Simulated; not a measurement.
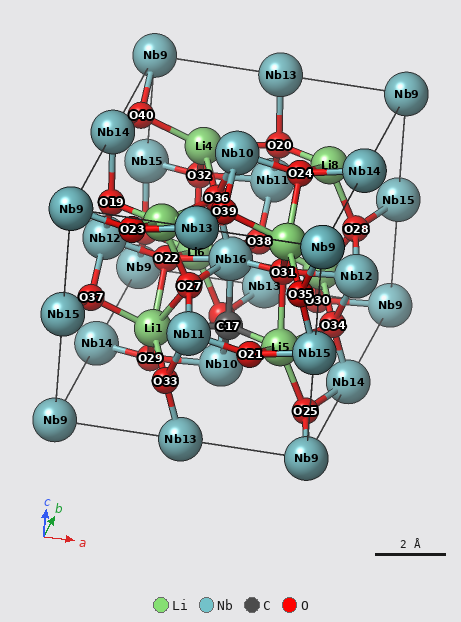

**Figure 1.** The starting structure (ball-and-stick view of the cell of the calculation, seen at an oblique angle; atoms are numbered from 1 in the order of the input). An atom can appear more than once, as a periodic image.

**Li$_{8}$Nb$_{8}$CO$_{23}$: geometry relaxation (part 1 of 3)**

The run: geometry relaxation of Li$_{8}$Nb$_{8}$CO$_{23}$ (defect cell, 40 atoms in the cell). Method and program: DFT PBE, scalar-relativistic, plane waves, PAW, spin-polarised.

The structure derives from an entry of the Crystallography Open Database. Figures and captions count atoms from 1; the log counts them from 0 in places.

Input:
```yaml
crystal:
  lattice:
    - [-5.1516, -2.974278, 4.623]
    - [5.1516, -2.974278, 4.623]
    - [0.0, 5.948555, 4.623]
  atoms:
    - { symbol: Li, position: [0.2783189109, 0.2838575946, 0.2793559051] }
    - { symbol: Li, position: [0.7815, 0.7815, 0.2815] }
    - { symbol: Li, position: [0.7815, 0.2815, 0.7815] }
    - { symbol: Li, position: [0.2815, 0.7815, 0.7815] }
    - { symbol: Li, position: [0.785433359, 0.2777307331, 0.286127587], spin: 0.5 }
    - { symbol: Li, position: [0.2815, 0.7815, 0.2815] }
    - { symbol: Li, position: [0.2815, 0.2815, 0.7815] }
    - { symbol: Li, position: [0.7815, 0.7815, 0.7815] }
    - { symbol: Nb, position: [5.5e-05, 5.5e-05, 5.5e-05] }
    - { symbol: Nb, position: [0.4961753392, 0.4961709733, -0.0060263139], spin: 0.5 }
    - { symbol: Nb, position: [0.500055, 5.5e-05, 0.500055] }
    - { symbol: Nb, position: [5.5e-05, 0.500055, 0.500055] }
    - { symbol: Nb, position: [0.500055, 5.5e-05, 5.5e-05] }
    - { symbol: Nb, position: [5.5e-05, 0.500055, 5.5e-05] }
    - { symbol: Nb, position: [5.5e-05, 5.5e-05, 0.500055] }
    - { symbol: Nb, position: [0.5023022864, 0.4967596744, 0.4949558166], spin: 0.5 }
    - { symbol: C, position: [0.5373334833, 0.4138604973, 0.2448590968], spin: 0.5 }
    - { symbol: O, position: [0.038975, 0.91595, 0.235335] }
    - { symbol: O, position: [0.038975, 0.41595, 0.735335] }
    - { symbol: O, position: [0.538975, 0.91595, 0.735335] }
    - { symbol: O, position: [0.735335, 0.038975, 0.41595] }
    - { symbol: O, position: [0.2360286617, 0.5437037163, 0.4130869593] }
    - { symbol: O, position: [0.235335, 0.038975, 0.91595] }
    - { symbol: O, position: [0.7358300784, 0.5410720084, 0.9091577888] }
    - { symbol: O, position: [0.91595, 0.235335, 0.038975] }
    - { symbol: O, position: [0.4184811532, 0.7309628772, 0.0402290063] }
    - { symbol: O, position: [0.4205154999, 0.2362859873, 0.5415326975] }
    - { symbol: O, position: [0.91595, 0.735335, 0.538975] }
    - { symbol: O, position: [0.2385899682, 0.4149343189, 0.0370102139] }
    - { symbol: O, position: [0.735335, 0.91595, 0.038975] }
    - { symbol: O, position: [0.7343531966, 0.4172934267, 0.5339089687] }
    - { symbol: O, position: [0.235335, 0.91595, 0.538975] }
    - { symbol: O, position: [0.4099297447, 0.0448360931, 0.2287840447] }
    - { symbol: O, position: [0.9113474224, 0.5375341666, 0.2278535251] }
    - { symbol: O, position: [0.91595, 0.038975, 0.735335] }
    - { symbol: O, position: [0.41595, 0.538975, 0.735335] }
    - { symbol: O, position: [0.038975, 0.235335, 0.41595] }
    - { symbol: O, position: [0.5405813969, 0.7375423228, 0.4106399182] }
    - { symbol: O, position: [0.5358936421, 0.2343580594, 0.9156357981] }
    - { symbol: O, position: [0.038975, 0.735335, 0.91595] }
magnetization:
  spin_polarized: true
basis:
  ecutwfc: 420
  fft_grid_basis: typed
kpoints:
  mp_grid: { grid: [3, 3, 3] }
hamiltonian:
  xc: pbe
  pseudopotentials: { kind: paw }
scf:
  occupations: { method: gaussian, width: 0.05 }
output:
  forces: true
  stress: false
  eigenvalues: false
  bader: false
  write_density: false
  volumetric_format: npy
  populations: true
relax:
  adjacent_minimum: "off"
  max_steps: 30
  f_tol: 0.05
```

Machine: 4 threads of Intel Xeon (Granite Rapids), 16 GiB of memory available, shared host.

Command:
```bash
dft run input.yaml --threads 4 --pin off --max-ram 10240MiB --backend cpu --events-out ev --progress --plain --runs-dir out
```

Log:
```
settings of this run that can trade accuracy for cost: output.eigenvalues: false. Do not mix this run's numbers with those of runs without the same settings; the input reference describes each key
Engine: dft, x86_64-unknown-linux-gnu
Pseudopotentials: kind: paw
Pseudopotential: Li, paw, valence charge 3, recommended cutoff 420 eV (normal), Li.paw
Pseudopotential: Nb, paw, valence charge 13, recommended cutoff 420 eV (normal), Nb.paw
Pseudopotential: C, paw, valence charge 4, recommended cutoff 420 eV (normal), C.paw
Pseudopotential: O, paw, valence charge 6, recommended cutoff 420 eV (normal), O.paw
Functional definition: PBE
  parameter kappa = 0.804
  parameter beta = 0.06672455060314922
  exchange = pbe_x(kappa = kappa, mu = beta*pi^2/3)
  correlation = pbe_c(beta = beta)
Crystal: 40 atoms, lattice volume = 425.010 Å³
Basis set: ecut = 420 eV, 8319 PW (Γ), exchange–correlation on 108×108×108 points (8 copies of the dense FFT grid, shifted against one another)
Bands: 176, of which v1, the nominal top of the filled ones, is band 135 counted from 1 (134 counted from 0)
Symmetry: 1 space group operations
Space group: P1 (ITA 1), of the structure as read, at distance tolerance 7.5e-5 Å
Magnetic group: BNS 1.1 (UNI 1), of the structure as read, at distance tolerance 7.5e-5 Å
k-points: 14 of 27 (time reversal used)
Non-local potential: Li, projectors of the file, l = 0: 3, l = 1: 2, l = 2: 1
Non-local potential: Nb, projectors of the file, l = 0: 3, l = 1: 2, l = 2: 2, l = 3: 1
Non-local potential: C, projectors of the file, l = 0: 2, l = 1: 2, l = 2: 1
Non-local potential: O, projectors of the file, l = 0: 2, l = 1: 2, l = 2: 1
PAW form: soft (Blöchl's): semilocal exchange-correlation on the pseudo side does not see the compensation charge
PAW one-centre angular grid: Li, 110 points (default); XC on 64 Gauss nodes
PAW one-centre angular grid: Nb, 590 points (default); XC on 64 Gauss nodes
PAW one-centre angular grid: C, 110 points (default); XC on 64 Gauss nodes
PAW one-centre angular grid: O, 110 points (default); XC on 64 Gauss nodes
Initial density: superposition of atomic densities (chi_scale 0.1, normalization cell, long waves kept (reshape's long-wave potential 0.21 eV rms))
Starting moments: Σ|m| = 2 μB on 4 of 40 sites
Initial wavefunctions: pseudopotential atomic-orbital guess
Functional: x = pbe(κ = 0.804, μ = 0.2195149727645171), c = pbe(β = 0.06672455060314922)
SCF iter   1: F=—  HF=-51397.401609 eV  |F-HF|=—  |Δ(HF+E_count)|=         —  Δρ=4.62e-2 (↑4.62e-2 ↓4.37e-2)  dr2=3.78e1  dr2_m=2.23e-1  M=1.846 μB ∫|m|=1.903 μB  β_m=0.30  ethr=3.10e-3  ⟨swp⟩=5.0  Hψ=16971  notcnv=0  defer=447
Mixer restart at iter 1: flushing history
preconditioner: auto → Kerker (q_TF=auto, 2.530 Å⁻¹)  [metal: Δε(μ)=0.024 eV  Ē_g=12.347 eV  σ=0.050 eV  W_gap=0.25  n_scr=110 (ndim 8)  ℏωp=24.8 eV  f_vac=0.000  D(μ)=8.05/eV (n_scr^D=44)]
spin=Collinear: Kerker preconditioning applied to the charge; magnetization (m = ρ↑ − ρ↓) channel mixes plain (no charge-response kernel on spin).
SCF iter   2: F=—  HF=-51394.386175 eV  |F-HF|=—  |Δ(HF+E_count)|=    3.02e0  Δρ=2.91e-2 (↑2.91e-2 ↓2.65e-2)  dr2=1.45e1  dr2_m=1.77e-1  M=1.997 μB ∫|m|=2.034 μB  β_m=0.47  ethr=3.10e-3  ⟨swp⟩=2.0  Hψ=7495  notcnv=0  defer=957
preconditioner: auto → Resta (q_TF=auto, 2.530 Å⁻¹)  ε∞=5.3  [insulator: Δε(μ)=0.090 eV  Ē_g=11.916 eV  σ=0.050 eV  W_gap=0.80  n_scr=110 (ndim 8)  ℏωp=24.8 eV  f_vac=0.000  D(μ)=1.91/eV (n_scr^D=6)  ε∞_Penn≈5.3]
spin=Collinear: Resta preconditioning applied to the charge; magnetization (m = ρ↑ − ρ↓) channel mixes plain (no charge-response kernel on spin).
SCF iter   3: F=—  HF=-51394.558634 eV  |F-HF|=—  |Δ(HF+E_count)|=   1.72e-1  Δρ=1.17e-2 (↑1.17e-2 ↓1.10e-2)  dr2=2.12e0  dr2_m=3.93e-2  M=2.000 μB ∫|m|=2.029 μB  β_m=0.63  ethr=3.10e-3  ⟨swp⟩=2.0  Hψ=7135  notcnv=0  defer=957
SCF iter   4: F=—  HF=-51394.414251 eV  |F-HF|=—  |Δ(HF+E_count)|=   1.44e-1  Δρ=3.49e-3 (↑3.40e-3 ↓3.49e-3)  dr2=1.92e-1  dr2_m=3.36e-3  M=2.000 μB ∫|m|=2.056 μB  β_m=0.75  ethr=7.86e-4  ⟨swp⟩=2.5  Hψ=7973  notcnv=0  defer=921
SCF iter   5: F=—  HF=-51394.517460 eV  |F-HF|=—  |Δ(HF+E_count)|=         —  Δρ=2.71e-3 (↑2.40e-3 ↓2.71e-3)  dr2=1.04e-1  dr2_m=7.49e-4  M=2.000 μB ∫|m|=2.073 μB  β_m=0.75  ethr=7.10e-5  ⟨swp⟩=2.0  Hψ=8037  notcnv=0  defer=937
Mixer restart at iter 5: flushing history
SCF iter   6: F=—  HF=-51394.531366 eV  |F-HF|=—  |Δ(HF+E_count)|=   1.39e-2  Δρ=2.51e-3 (↑2.36e-3 ↓2.51e-3)  dr2=9.66e-2  dr2_m=3.82e-4  M=2.000 μB ∫|m|=2.077 μB  β_m=0.60  ethr=3.85e-5  ⟨swp⟩=2.0  Hψ=7760  notcnv=0  defer=937
SCF iter   7: F=—  HF=-51394.514765 eV  |F-HF|=—  |Δ(HF+E_count)|=   1.66e-2  Δρ=5.93e-4 (↑4.67e-4 ↓5.93e-4)  dr2=6.03e-3  dr2_m=1.78e-4  M=2.000 μB ∫|m|=2.077 μB  β_m=0.80  ethr=3.58e-5  ⟨swp⟩=2.0  Hψ=7115  notcnv=0  defer=937
SCF iter   8: F=—  HF=-51394.518051 eV  |F-HF|=—  |Δ(HF+E_count)|=   3.29e-3  Δρ=3.10e-4 (↑2.68e-4 ↓3.10e-4)  dr2=1.33e-3  dr2_m=1.84e-5  M=2.000 μB ∫|m|=2.080 μB  β_m=0.70  ethr=2.23e-6  ⟨swp⟩=2.0  Hψ=8442  notcnv=0  defer=937
SCF iter   9: F=—  HF=-51394.518008 eV  |F-HF|=—  |Δ(HF+E_count)|=   4.23e-5  Δρ=1.12e-4 (↑8.34e-5 ↓1.12e-4)  dr2=1.39e-4  dr2_m=5.32e-6  M=2.000 μB ∫|m|=2.080 μB  β_m=0.72  ethr=4.92e-7  ⟨swp⟩=2.0  Hψ=7141  notcnv=0  defer=937
SCF iter  10: F=—  HF=-51394.518056 eV  |F-HF|=—  |Δ(HF+E_count)|=   4.81e-5  Δρ=3.91e-5 (↑3.27e-5 ↓3.91e-5)  dr2=1.66e-5  dr2_m=8.44e-7  M=2.000 μB ∫|m|=2.080 μB  β_m=0.78  ethr=5.15e-8  ⟨swp⟩=2.0  Hψ=7032  notcnv=0  defer=937
SCF iter  11: F=-51394.518056 eV  HF=-51394.518064 eV  |F-HF|=7.55e-6  |Δ(HF+E_count)|=   7.60e-6  Δρ=2.65e-5 (↑2.58e-5 ↓2.65e-5)  dr2=1.12e-5  dr2_m=1.44e-7  M=2.000 μB ∫|m|=2.080 μB  ethr=6.16e-9  ⟨swp⟩=1.4  Hψ=12605  notcnv=0
SCF 1 converged in 11 iterations: F = -51394.518056 eV  dr2 = 1.12e-5
  greatest PAW one-centre occupation: 1.000 electrons in one spin orbital (limit 2), on the Li atom at site 4 (counted from 0), in its partial waves of l = 0
relax step   1: F+E_penalty+E_count = -51394.51805638 eV  Δ(F+E_penalty+E_count) = +0.000e0 eV  max|allowed force component| = 3.008e0 eV/Å  Δτ_max = 0.0000 Å  (11 SCF iters, dr2 threshold 6.25e-5 eV, accepted)
Initial density: handed on by an earlier stage of this run
Starting moments: Σ|m| = 2 μB on 4 of 40 sites; this step starts from the density that it was given
Initial wavefunctions: those handed on with the density
iter 1 solved again at ethr=1.00e-4 eV; its pass at ethr=3.10e-3 eV (dr2=2.71e-1 eV) is discarded
SCF iter   1: F=—  HF=-51395.001810 eV  |F-HF|=—  |Δ(HF+E_count)|=         —  Δρ=6.91e-3 (↑5.20e-3 ↓6.91e-3)  dr2=2.72e-1  dr2_m=3.78e-2  M=2.000 μB ∫|m|=2.091 μB  β_m=0.30  ethr=1.00e-4  ⟨swp⟩=1.0  Hψ=16605  notcnv=0  defer=904
preconditioner: auto → Resta (q_TF=auto, 2.530 Å⁻¹)  ε∞=5.6  [insulator: Δε(μ)=0.941 eV  Ē_g=11.544 eV  σ=0.050 eV  W_gap=1.00  n_scr=110 (ndim 8)  ℏωp=24.8 eV  f_vac=0.018  D(μ)=0.00/eV (n_scr^D=0)  ε∞_Penn≈5.6]
spin=Collinear: Resta preconditioning applied to the charge; magnetization (m = ρ↑ − ρ↓) channel mixes plain (no charge-response kernel on spin).
SCF iter   2: F=—  HF=-51395.065741 eV  |F-HF|=—  |Δ(HF+E_count)|=   6.39e-2  Δρ=4.96e-3 (↑3.66e-3 ↓4.96e-3)  dr2=1.35e-1  dr2_m=2.13e-2  M=2.000 μB ∫|m|=2.085 μB  β_m=0.64  ethr=1.00e-4  ⟨swp⟩=2.0  Hψ=7742  notcnv=0  defer=930
SCF iter   3: F=—  HF=-51395.134437 eV  |F-HF|=—  |Δ(HF+E_count)|=   6.87e-2  Δρ=1.21e-3 (↑1.10e-3 ↓1.21e-3)  dr2=2.17e-2  dr2_m=7.61e-4  M=2.000 μB ∫|m|=2.075 μB  β_m=0.61  ethr=5.01e-5  ⟨swp⟩=2.0  Hψ=8700  notcnv=0  defer=955
SCF iter   4: F=—  HF=-51395.132884 eV  |F-HF|=—  |Δ(HF+E_count)|=   1.55e-3  Δρ=4.18e-4 (↑4.04e-4 ↓4.18e-4)  dr2=3.37e-3  dr2_m=1.47e-4  M=2.000 μB ∫|m|=2.074 μB  β_m=0.76  ethr=8.05e-6  ⟨swp⟩=2.4  Hψ=7727  notcnv=0  defer=947
SCF iter   5: F=—  HF=-51395.133111 eV  |F-HF|=—  |Δ(HF+E_count)|=   2.27e-4  Δρ=1.82e-4 (↑1.51e-4 ↓1.82e-4)  dr2=4.55e-4  dr2_m=1.01e-5  M=2.000 μB ∫|m|=2.074 μB  β_m=0.76  ethr=1.25e-6  ⟨swp⟩=2.0  Hψ=7654  notcnv=0  defer=947
SCF iter   6: F=—  HF=-51395.133096 eV  |F-HF|=—  |Δ(HF+E_count)|=   1.55e-5  Δρ=1.05e-4 (↑1.05e-4 ↓1.04e-4)  dr2=2.00e-4  dr2_m=1.43e-6  M=2.000 μB ∫|m|=2.074 μB  β_m=0.70  ethr=1.68e-7  ⟨swp⟩=2.0  Hψ=7537  notcnv=0  defer=947
SCF iter   7: F=—  HF=-51395.133141 eV  |F-HF|=—  |Δ(HF+E_count)|=   4.57e-5  Δρ=4.09e-5 (↑4.06e-5 ↓4.09e-5)  dr2=3.93e-5  dr2_m=3.74e-7  M=2.000 μB ∫|m|=2.074 μB  β_m=0.85  ethr=7.40e-8  ⟨swp⟩=2.0  Hψ=6693  notcnv=0  defer=947
SCF iter   8: F=-51395.133151 eV  HF=-51395.133175 eV  |F-HF|=2.34e-5  |Δ(HF+E_count)|=   3.34e-5  Δρ=3.37e-5 (↑3.37e-5 ↓3.24e-5)  dr2=2.80e-5  dr2_m=9.97e-8  M=2.000 μB ∫|m|=2.074 μB  ethr=1.45e-8  ⟨swp⟩=1.1  Hψ=13587  notcnv=0
SCF 2 converged in 8 iterations: F = -51395.133151 eV  dr2 = 2.80e-5
  greatest PAW one-centre occupation: 1.000 electrons in one spin orbital (limit 2), on the Li atom at site 0 (counted from 0), in its partial waves of l = 0
relax step   2: F+E_penalty+E_count = -51395.13315134 eV  Δ(F+E_penalty+E_count) = -6.151e-1 eV  max|allowed force component| = 7.635e-1 eV/Å  Δτ_max = 0.1568 Å  (8 SCF iters, dr2 threshold 1.00e-4 eV, accepted)
SCF iter   1: F=—  HF=-51395.194800 eV  |F-HF|=—  |Δ(HF+E_count)|=         —  Δρ=2.38e-3 (↑1.88e-3 ↓2.38e-3)  dr2=3.31e-2  dr2_m=6.33e-3  M=2.000 μB ∫|m|=2.076 μB  β_m=0.65  ethr=1.48e-4  ⟨swp⟩=4.0  Hψ=10328  notcnv=0  defer=950
preconditioner: auto → Resta (q_TF=auto, 2.530 Å⁻¹)  ε∞=5.6  [insulator: Δε(μ)=1.032 eV  Ē_g=11.528 eV  σ=0.050 eV  W_gap=1.00  n_scr=110 (ndim 8)  ℏωp=24.8 eV  f_vac=0.017  D(μ)=0.00/eV (n_scr^D=0)  ε∞_Penn≈5.6]
spin=Collinear: Resta preconditioning applied to the charge; magnetization (m = ρ↑ − ρ↓) channel mixes plain (no charge-response kernel on spin).
SCF iter   2: F=—  HF=-51395.205596 eV  |F-HF|=—  |Δ(HF+E_count)|=   1.08e-2  Δρ=1.05e-3 (↑8.48e-4 ↓1.05e-3)  dr2=7.17e-3  dr2_m=1.27e-3  M=2.000 μB ∫|m|=2.073 μB  β_m=0.60  ethr=1.23e-5  ⟨swp⟩=2.0  Hψ=9268  notcnv=0  defer=950
SCF iter   3: F=—  HF=-51395.207168 eV  |F-HF|=—  |Δ(HF+E_count)|=   1.57e-3  Δρ=4.95e-4 (↑4.28e-4 ↓4.95e-4)  dr2=2.73e-3  dr2_m=1.99e-4  M=2.000 μB ∫|m|=2.072 μB  β_m=0.60  ethr=2.66e-6  ⟨swp⟩=2.0  Hψ=8484  notcnv=0  defer=950
SCF iter   4: F=—  HF=-51395.207046 eV  |F-HF|=—  |Δ(HF+E_count)|=   1.22e-4  Δρ=1.13e-4 (↑1.13e-4 ↓1.11e-4)  dr2=2.03e-4  dr2_m=6.86e-6  M=2.000 μB ∫|m|=2.072 μB  β_m=0.78  ethr=1.01e-6  ⟨swp⟩=2.0  Hψ=8484  notcnv=0  defer=950
SCF iter   5: F=—  HF=-51395.207101 eV  |F-HF|=—  |Δ(HF+E_count)|=   5.46e-5  Δρ=5.89e-5 (↑5.52e-5 ↓5.89e-5)  dr2=5.53e-5  dr2_m=7.39e-7  M=2.000 μB ∫|m|=2.072 μB  β_m=0.71  ethr=7.51e-8  ⟨swp⟩=2.0  Hψ=7714  notcnv=0  defer=950
SCF iter   6: F=-51395.207088 eV  HF=-51395.207102 eV  |F-HF|=1.42e-5  |Δ(HF+E_count)|=   1.29e-6  Δρ=2.97e-5 (↑2.97e-5 ↓2.89e-5)  dr2=2.07e-5  dr2_m=3.33e-7  M=2.000 μB ∫|m|=2.072 μB  ethr=1.35e-8  ⟨swp⟩=2.0  Hψ=12645  notcnv=0
SCF 3 converged in 6 iterations: F = -51395.207088 eV  dr2 = 2.07e-5
```

The run behind this (40 atoms in its input) took 3.1 min (wall time) on 4 threads of Intel Xeon 6975P-C (Granite Rapids). The machine was shared, and the program was a development build.
